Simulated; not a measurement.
# Na_i (void) in CdS (F-43m), charge 0, part 2 of 2

Wanted: the geometry of Na_i (void) at charge 0 in CdS (F-43m), and the states that it brings. We take a cell of 54 host atoms with 1 Na put in.

Plane-wave PAW DFT, r2SCAN; relaxation and single points of a defect supercell.

So far: Starting point; Relaxing the atoms, r2SCAN.

**2. Relaxing the atoms, r2SCAN (continued)**

Level of this step: plane-wave PAW DFT, r2SCAN; relaxation of all atoms of a defect supercell; PAW set soft_1.

Step by step:

| step | energy less that of the first step (eV) | largest force component (eV/Å) |
| --- | --- | --- |
| 1 | 0.0000 | 1.3835 |
| 2 | -1.3440 | 0.4992 |
| 3 | -1.5006 | 0.0549 |
| 4 | -1.4995 | 0.0632 |
| 5 | -1.5030 | 0.0037 |

Relaxation step 4 was tried and not accepted.

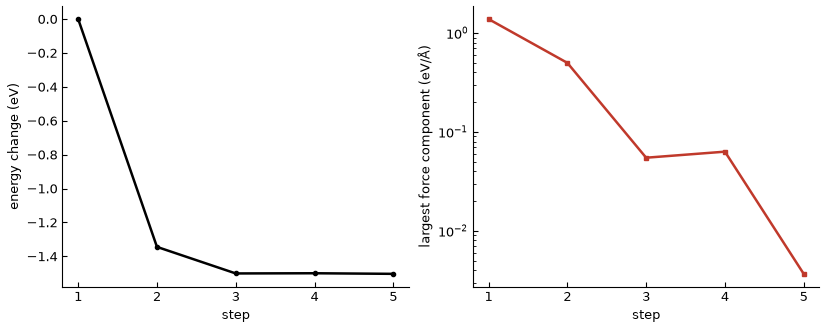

Energy and largest force along the relaxation.

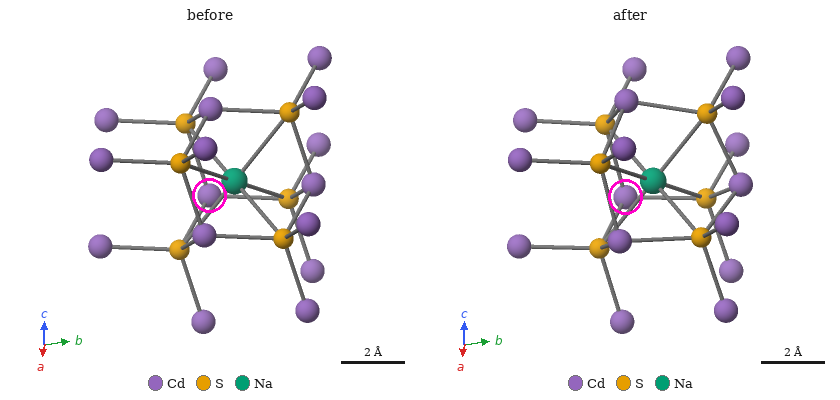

Before and after: the atoms that start within 5 Å of the centre. Cd17, which moves most, is ringed if it is among them.

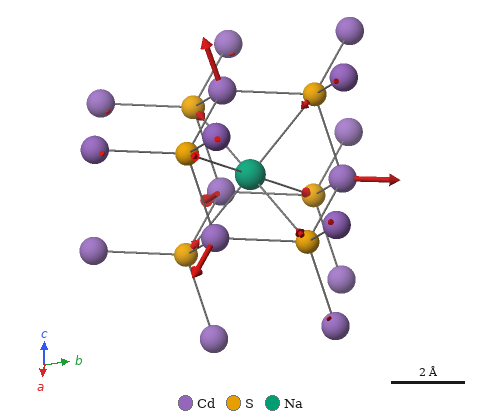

Displacements in the relaxation from the typed sites near the centre, exaggerated, the mean shift taken out; the longest in the cell stands for 0.27 Å.

The atoms that moved most (Å, from the sites as typed, ahead of the random displacement, the mean shift of all atoms taken out):

| atom | dx | dy | dz | length |
| --- | --- | --- | --- | --- |
| Cd17 | -0.159 | -0.160 | -0.156 | 0.274 |
| Cd13 | 0.152 | 0.154 | -0.168 | 0.274 |
| Cd5 | 0.156 | -0.159 | 0.149 | 0.268 |
| Cd35 | -0.163 | 0.149 | 0.151 | 0.267 |
| S44 | 0.095 | 0.096 | -0.085 | 0.160 |
| S46 | -0.088 | -0.089 | -0.094 | 0.156 |
| S40 | 0.094 | -0.081 | 0.092 | 0.155 |
| S28 | -0.081 | 0.092 | 0.092 | 0.154 |

The largest force component ends at 0.0037 eV/Å, within the tolerance of 0.02 eV/Å. The energy fell by 1.50 eV, counted from the randomly displaced start.

Neighbours of Na55 at the end:

| atom | distance (Å) |
| --- | --- |
| Cd5 | 2.814 |
| Cd13 | 2.815 |
| Cd35 | 2.815 |
| Cd17 | 2.821 |
| S48 | 2.868 |
| S12 | 2.870 |
| S52 | 2.871 |
| S54 | 2.872 |
| S16 | 2.875 |
| S10 | 2.875 |

**3. Single point on the relaxed structure**

Defect states can disperse in a cell of this size, so the energy is taken again at a 2×2×2 shifted mesh, on the relaxed structure. This run also reports how far each state near the gap is spread, and the spin density at the nuclei.

The sampling is now a 2×2×2 shifted mesh.

File q0_M1.point/input.yaml:

```yaml
crystal:
  checkpoint: "../q0_M1.relax.run"
  host: checkpoint
basis:
  ecutwfc: 500
  xc_grid: 2
hamiltonian:
  xc: r2scan
  pseudopotentials: { kind: paw, paw: { folder: soft_1 } }
kpoints:
  mp_grid: { grid: [2, 2, 2], shift: [0.5, 0.5, 0.5] }
magnetization:
  spin_polarized: true
  initial_magnetization: 1
  spin_locking: { lock_magnetization: hard }
scf:
  occupations: { method: fermi_dirac, width: 0.01 }
  max_iter: 100
output:
  forces: true
  eigenvalues: true
  charged_corrections:
    epsilon: 6.49
    static_epsilon: 10.34
    defect_position: [0.083333, 0.75, 0.75]
  eigenstates: { localisation: true }
  populations: true
  efg: {}
  band_densities: [{ bands: [v1, v1] }, { bands: [c1, c1] }]
  write_density: true
  write_potential: true
  volumetric_format: npy
checkpoint:
  read: "../q0_M1.relax.run"
  write: "../q0_M1.point.run"
  compress: false
  write_wavefunctions: false
  write_every: 100000
```

Command:

```bash
dft run input.yaml --threads 4 --pin off --max-ram 15073MiB --backend cpu --events-out ev --progress --plain --runs-dir out
```

Numbers of over 12 decimals in the logs are rounded to 6 here.

The program printed:

```text
[...]
crystal.checkpoint: the structure is that of <dir>, a `relax` run, at its step 5: its result, under r2scan at a charge of 0 e; 55 atoms read, 0 with a starting moment; crystal.structure_sha256 for this input is
Cd: output.efg is read without spin–orbit coupling, which moves field gradients at and beside such atoms by some per cent and up to a factor of two; PAW files take it under magnetization.noncollinear and magnetization.spin_orbit
[...]
Crystal: 55 atoms, lattice volume = 1371.338 Å³
Basis set: ecut = 500 eV, 34717 PW (Γ), exchange–correlation on 192×192×192 points (8 copies of the dense FFT grid, shifted against one another)
Bands: 428, of which v1, the nominal top of the filled ones, is band 356 counted from 1 (355 counted from 0)
Symmetry: 1 space group operations
[...]
k-points: 4 of 8 (time reversal used)
[...]
Stability of the state it starts from, as read at its close in the collinear treatment: not read, because the mixer in use, unlike msr1, does not test its closes by its own steps (another_mixer); its run was given moments
Starting moments: Σ|m| = 1 μB on 55 of 55 sites; this step starts from the density that it was given
[...]
SCF iter  11: F=-249231.084552 eV  HF=-249231.084552 eV  |F-HF|=5.44e-9  |Δ(HF+E_count)|=   4.47e-8  Δρ=6.03e-7 (↑6.03e-7 ↓5.78e-7)  dr2=1.28e-8  dr2_τ=4.07e-10  dr2_m=1.52e-10  M=1.000 μB ∫|m|=1.027 μB  ethr=4.31e-12  ⟨swp⟩=7.6  Hψ=18762  notcnv=0
SCF 1 converged in 11 iterations: F = -249231.084552 eV  dr2 = 1.28e-8
[...]
this state was not tested for a lower state beside it, because the mixer in use, unlike msr1, does not test its closes by its own steps (another_mixer; see scf.mixing.algorithm and scf.lower_state_search)
SCF converged after 11 iterations
Magnetization: 1.0000 μB (356.0000 up, 355.0000 down)
Absolute magnetization: 1.0364 μB (∫|ρ↑−ρ↓|, with the PAW one-centre terms)
[...]
Per-site moments (μB) at R_I (Å): [(0.00536642, 1.049312), (0.011885, 1.041778), (0.0051394, 1.047367), [... 52 left out ...]
Free energy (F): -249231.084552 eV
[...]
Internal energy: -249231.084552 eV  (E = F + TS)
E sigma→0 (E₀):  -249231.084552 eV
Fermi energy:    8.731706 (↑ 9.262274, ↓ 7.387998) eV
[...]
--- Forces (eV/Å), atoms counted from 1 ---
  atom   1  Cd     0.01456109     0.01768140     0.01876223
  atom   2  S     -0.01994378    -0.02130027    -0.02153676
  [... 2 atoms left out ...]
  atom   5  Cd     0.02278373     0.00845392     0.02574958
  [... 4 atoms left out ...]
  atom  10  S     -0.03763820    -0.02333696    -0.02527299
  [... 1 atom left out ...]
  atom  12  S     -0.01513011     0.00149378    -0.01616802
  atom  13  Cd     0.02389961     0.02367439     0.01378815
  [... 2 atoms left out ...]
  atom  16  S     -0.01452789    -0.01433923     0.00119398
  atom  17  Cd     0.01856817     0.01966029     0.01553916
  [... 17 atoms left out ...]
  atom  35  Cd     0.00956783     0.02542113     0.02446313
  [... 12 atoms left out ...]
  atom  48  S     -0.02609924    -0.02692211    -0.03691963
  [... 5 atoms left out ...]
  atom  54  S     -0.00010903    -0.01721581    -0.01601351
  atom  55  Na    -0.00255990    -0.00326271     0.00039378
  max |Σ_I F_I| component: 2.64e-3 eV/Å
--- PAW observables at the nuclei: V_zz in 10²¹ V/m², potentials from the cell's mean, atoms counted from 1 ---
  [... 8 lines on atoms farther from the defect left out ...]
  atom   5  Cd V_zz =    -9.883364   η = 0.0522   by run symmetry: allowed
            electrostatic potential = -7703.950287 V   contact ρ = 1092718.506004 e/Å³   contact ρ_s (e/Å³): all electrons +2.947344, valence +2.924493
  [... 8 lines on atoms farther from the defect left out ...]
  atom  10  S  V_zz =    +1.970253   η = 0.0075   by run symmetry: allowed
[...]
atom  12  S  V_zz =    +1.664955   η = 0.2797   by run symmetry: allowed
[...]
atom  13  Cd V_zz =    -9.960768   η = 0.0677   by run symmetry: allowed
[...]
atom  16  S  V_zz =    +1.646934   η = 0.2612   by run symmetry: allowed
[...]
atom  17  Cd V_zz =   -10.203112   η = 0.0126   by run symmetry: allowed
[...]
atom  35  Cd V_zz =    -9.872539   η = 0.0646   by run symmetry: allowed
[...]
atom  48  S  V_zz =    +1.987484   η = 0.0695   by run symmetry: allowed
[...]
atom  54  S  V_zz =    +1.674461   η = 0.2716   by run symmetry: allowed
[...]
atom  55  Na V_zz =    +0.014364   η = 0.5176   by run symmetry: allowed
[...]
--- Band table (eV; the first three rows and the last of 8) ---
[...]
[... further k-points left out ...]
--- Löwdin populations: 55 sites ---
  site symbol       q [e]    m [muB]
     0     Cd     18.7247     0.0210
     1      S      7.1106     0.0133
  [... 2 atoms left out ...]
     4     Cd     18.7432     0.0283
  [... 4 atoms left out ...]
     9      S      7.1175     0.0162
  [... 1 atom left out ...]
    11      S      7.1180     0.0160
    12     Cd     18.7435     0.0283
  [... 2 atoms left out ...]
    15      S      7.1179     0.0160
    16     Cd     18.7455     0.0297
  [... 17 atoms left out ...]
    34     Cd     18.7432     0.0283
  [... 12 atoms left out ...]
    47      S      7.1177     0.0162
  [... 5 atoms left out ...]
    53      S      7.1180     0.0160
    54     Na      8.4280     0.0158
  spilling = 0.007056 (of n_electrons = 711.000000)
--- Band densities, each state counted as filled ---
  window                                       electrons  max residual (eV)  cut levels
  bands: [v1, v1]                    1.000000 + 1.000000             3.0e-4           0
  bands: [c1, c1]                    1.000000 + 1.000000             2.8e-4           0
```

Wall time 14 min (4 threads of Arm Neoverse V1, shared host); peak memory 13 GiB; 55 min of CPU time.

In the SCF lines HF is the Harris–Foulkes energy and dr2 the Hartree energy of the density residual, in eV; the loop may stop once dr2 is under the threshold and the program's other checks hold. Hψ counts applications of the Hamiltonian.

Under r2SCAN at a 2×2×2 shifted mesh the largest force component on this structure is 0.05 eV/Å.

States next to the filling edge at the first k-point, on the run's own zero (eigenstates.tsv). The participation number counts the atoms that a state is spread over, of 55; bands count from 0.

| spin | band | energy (eV) | occupation | participation | largest share on | share |
| --- | --- | --- | --- | --- | --- | --- |
| down | 349 | 5.892 | 1.00 | 32.7 | S4 | 0.04 |
| down | 350 | 5.922 | 1.00 | 35.2 | S20 | 0.06 |
| down | 351 | 6.043 | 1.00 | 38.2 | S32 | 0.04 |
| down | 352 | 6.043 | 1.00 | 38.2 | S24 | 0.04 |
| down | 353 | 6.378 | 1.00 | 36.3 | S20 | 0.04 |
| down | 354 | 6.378 | 1.00 | 36.3 | S20 | 0.04 |
| down | 355 | 8.391 | 0.00 | 53.7 | Cd13 | 0.02 |
| down | 356 | 9.565 | 0.00 | 50.6 | Cd13 | 0.04 |
| down | 357 | 9.838 | 0.00 | 49.4 | Cd13 | 0.03 |
| down | 358 | 9.945 | 0.00 | 36.4 | Cd17 | 0.09 |
| down | 359 | 9.990 | 0.00 | 40.8 | Cd5 | 0.06 |
| up | 350 | 5.906 | 1.00 | 34.9 | S20 | 0.06 |
| up | 351 | 6.026 | 1.00 | 38.1 | S32 | 0.04 |
| up | 352 | 6.026 | 1.00 | 38.1 | S24 | 0.04 |
| up | 353 | 6.362 | 1.00 | 36.2 | S20 | 0.04 |
| up | 354 | 6.362 | 1.00 | 36.2 | S20 | 0.04 |
| up | 355 | 8.351 | 1.00 | 53.6 | Cd13 | 0.03 |
| up | 356 | 9.529 | 0.00 | 50.2 | Cd13 | 0.04 |
| up | 357 | 9.808 | 0.00 | 48.9 | Cd17 | 0.03 |
| up | 358 | 9.907 | 0.00 | 36.5 | Cd17 | 0.09 |
| up | 359 | 9.951 | 0.00 | 40.4 | Cd5 | 0.06 |
| up | 360 | 9.951 | 0.00 | 40.4 | Cd13 | 0.06 |

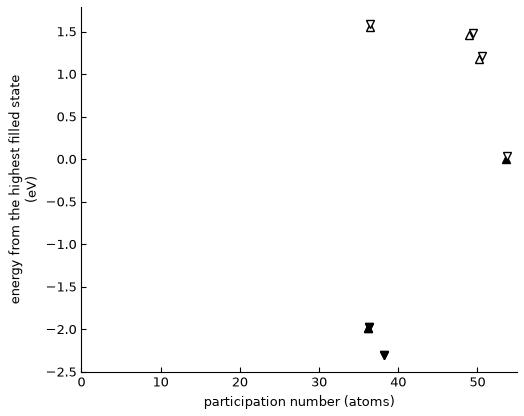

States next to the filling edge at the first k-point: energy against spread. Filled marks are occupied, open marks empty; triangles up and down are the spins.

Valence electrons by atom (Löwdin), nearest atoms first, with the excess over far atoms of the same element, which can also hold differences between inequivalent host sites (the log counts sites from 0):

| atom | distance from the centre (Å) | electrons | excess |
| --- | --- | --- | --- |
| Na55 | 0.01 | 8.428 | - |
| Cd35 | 2.80 | 18.743 | 0.025 |
| Cd5 | 2.82 | 18.743 | 0.025 |
| Cd13 | 2.82 | 18.743 | 0.025 |
| Cd17 | 2.83 | 18.745 | 0.027 |
| S12 | 2.86 | 7.118 | 0.010 |
| S16 | 2.87 | 7.118 | 0.010 |
| S10 | 2.87 | 7.118 | 0.009 |

The atoms' spheres hold 0.49 of the 1 μB, none over 0.02 μB.

Contact couplings A = (2/3) μ0 ge μB gN μN ρs / (2S h), for each element's most abundant magnetic isotope:

| atom | isotope | distance from the centre (Å) | contact spin density (e/Å³) | A (MHz) |
| --- | --- | --- | --- | --- |
| Cd17 | 111Cd | 2.83 | 3.15 | -444.7 |
| Cd13 | 111Cd | 2.82 | 2.95 | -416.7 |
| Cd5 | 111Cd | 2.82 | 2.95 | -415.8 |
| Cd35 | 111Cd | 2.80 | 2.95 | -415.6 |
| Cd1 | 111Cd | 4.85 | 1.89 | -266.8 |
| Cd23 | 111Cd | 4.84 | 1.89 | -266.7 |
| Cd31 | 111Cd | 4.84 | 1.89 | -266.6 |
| Cd29 | 111Cd | 4.86 | 1.84 | -259.1 |
| Cd3 | 111Cd | 4.87 | 1.84 | -259.0 |
| Cd41 | 111Cd | 4.87 | 1.84 | -258.9 |

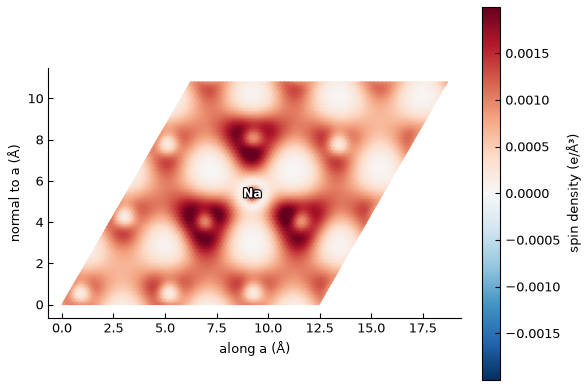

Spin density in the ac plane at fractional y = 0.750, through the centre, with atoms of Na within 0.45 Å of it.

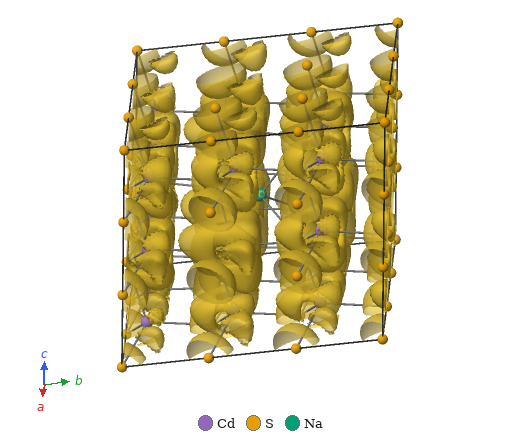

Surface of spin density = 0.0012 e/Å³, which holds about 50 % of the integral of its size. Bonds to atoms that aren't drawn are left out.

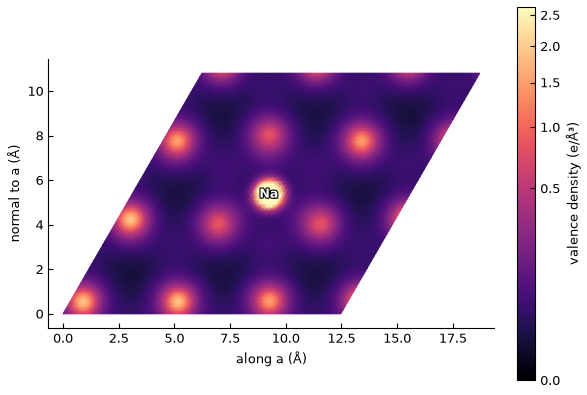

Valence density in the ac plane at fractional y = 0.750, through the centre, with atoms of Na within 0.45 Å of it. It is the smooth field of the valence electrons, not physical close to the nuclei. The colour scale is stretched toward low values.

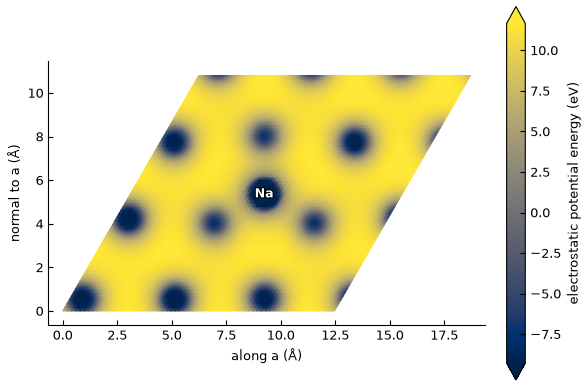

Electrostatic potential energy in the ac plane at fractional y = 0.750, through the centre, with atoms of Na within 0.45 Å of it. With pseudopotentials it is smooth inside the atoms' cores, unlike the true potential.

From the caveats of place-levels on the r2SCAN run of this state at a 2×2×2 shifted mesh, each cut to its opening words:

- charge 0 (1 μB): a band-filling correction moves a carrier to the host's band edge, which changes its energy by -0.762 eV
- charge 0 (1 μB): its alignment with the host at atomic sites is doubtful: the mean over the far sites moves by -0.0765 eV from their farther parts to their nearer, more than [...]
- charge 0 (1 μB): its moments are held at its close (magnetization.spin_locking), by a field of 0.341 eV a Bohr magneton, and its energy and levels are of the state that this [...]
- charge 0 (1 μB): flagged: stability check not made

**4. What came out**

| Quantity | Value |
| --- | --- |
| charge | 0 |
| total moment | 1.00 μB, locked in the input |
| energy gained in the first finished relaxation of this state as set up | 1.50 eV, from the start as set up |
| largest displacement from the places given at the start | 0.27 Å |
| neighbours of Na55 | Cd 2.81, Cd 2.81, Cd 2.81, Cd 2.82, S 2.87, S 2.87, S 2.87, S 2.87, S 2.87, S 2.88 Å |
| states at the filling edge | highest filled above lowest empty |

**Reading.** At charge 0 the cell relaxes by 1.50 eV from its start (a figure that depends in part on that start) in its first finished relaxation; after the last one (r2SCAN) atoms stand up to 0.27 Å from the places given at the start. place-levels (r2SCAN) holds charge 0 at 1 μB, and puts (+1/0) at 1.55 eV (with band filling) above the valence top, with a gap of 1.54 eV. The energy fell by 1.503 eV from the randomly displaced start; against the sites as typed, Cd17 ends farthest off, by 0.27 Å, once the mean shift is taken out. Under r2SCAN at a 2×2×2 shifted mesh, the highest filled level lies above the lowest empty one, over k-points or spin channels, under a smearing of 0.01 eV. Under r2SCAN at a 2×2×2 shifted mesh, the place-levels run that reads this state adds a band-filling term of -0.76 eV, which it does where it finds carriers beyond a band edge of the host. Under r2SCAN the spin or a carrier reads as spread out; as far as it is, those hyperfine couplings shrink as the cell grows and aren't those of a centre alone. What this leaves open: r2SCAN makes the gap too small and tends to spread out bound carriers; spin–orbit coupling, which can matter with heavy atoms, is left out.

[Logs are printed without paths, hosts, clocks, repeated set-up lines and the standing remarks that a program may print on its own settings, such as how far it seeks lower states.]

[Hosts, paths, dates, database ids (printed as entryN), source tags and the programs' standing remarks are cut or masked in the printed files.]

[A defect's name tells the site on which it was built; relaxed atoms can leave that site.]

[For some hosts the program warned that the k-mesh of the response run may be too coarse for force constants and the static dielectric constant; such warnings are not shown here.]
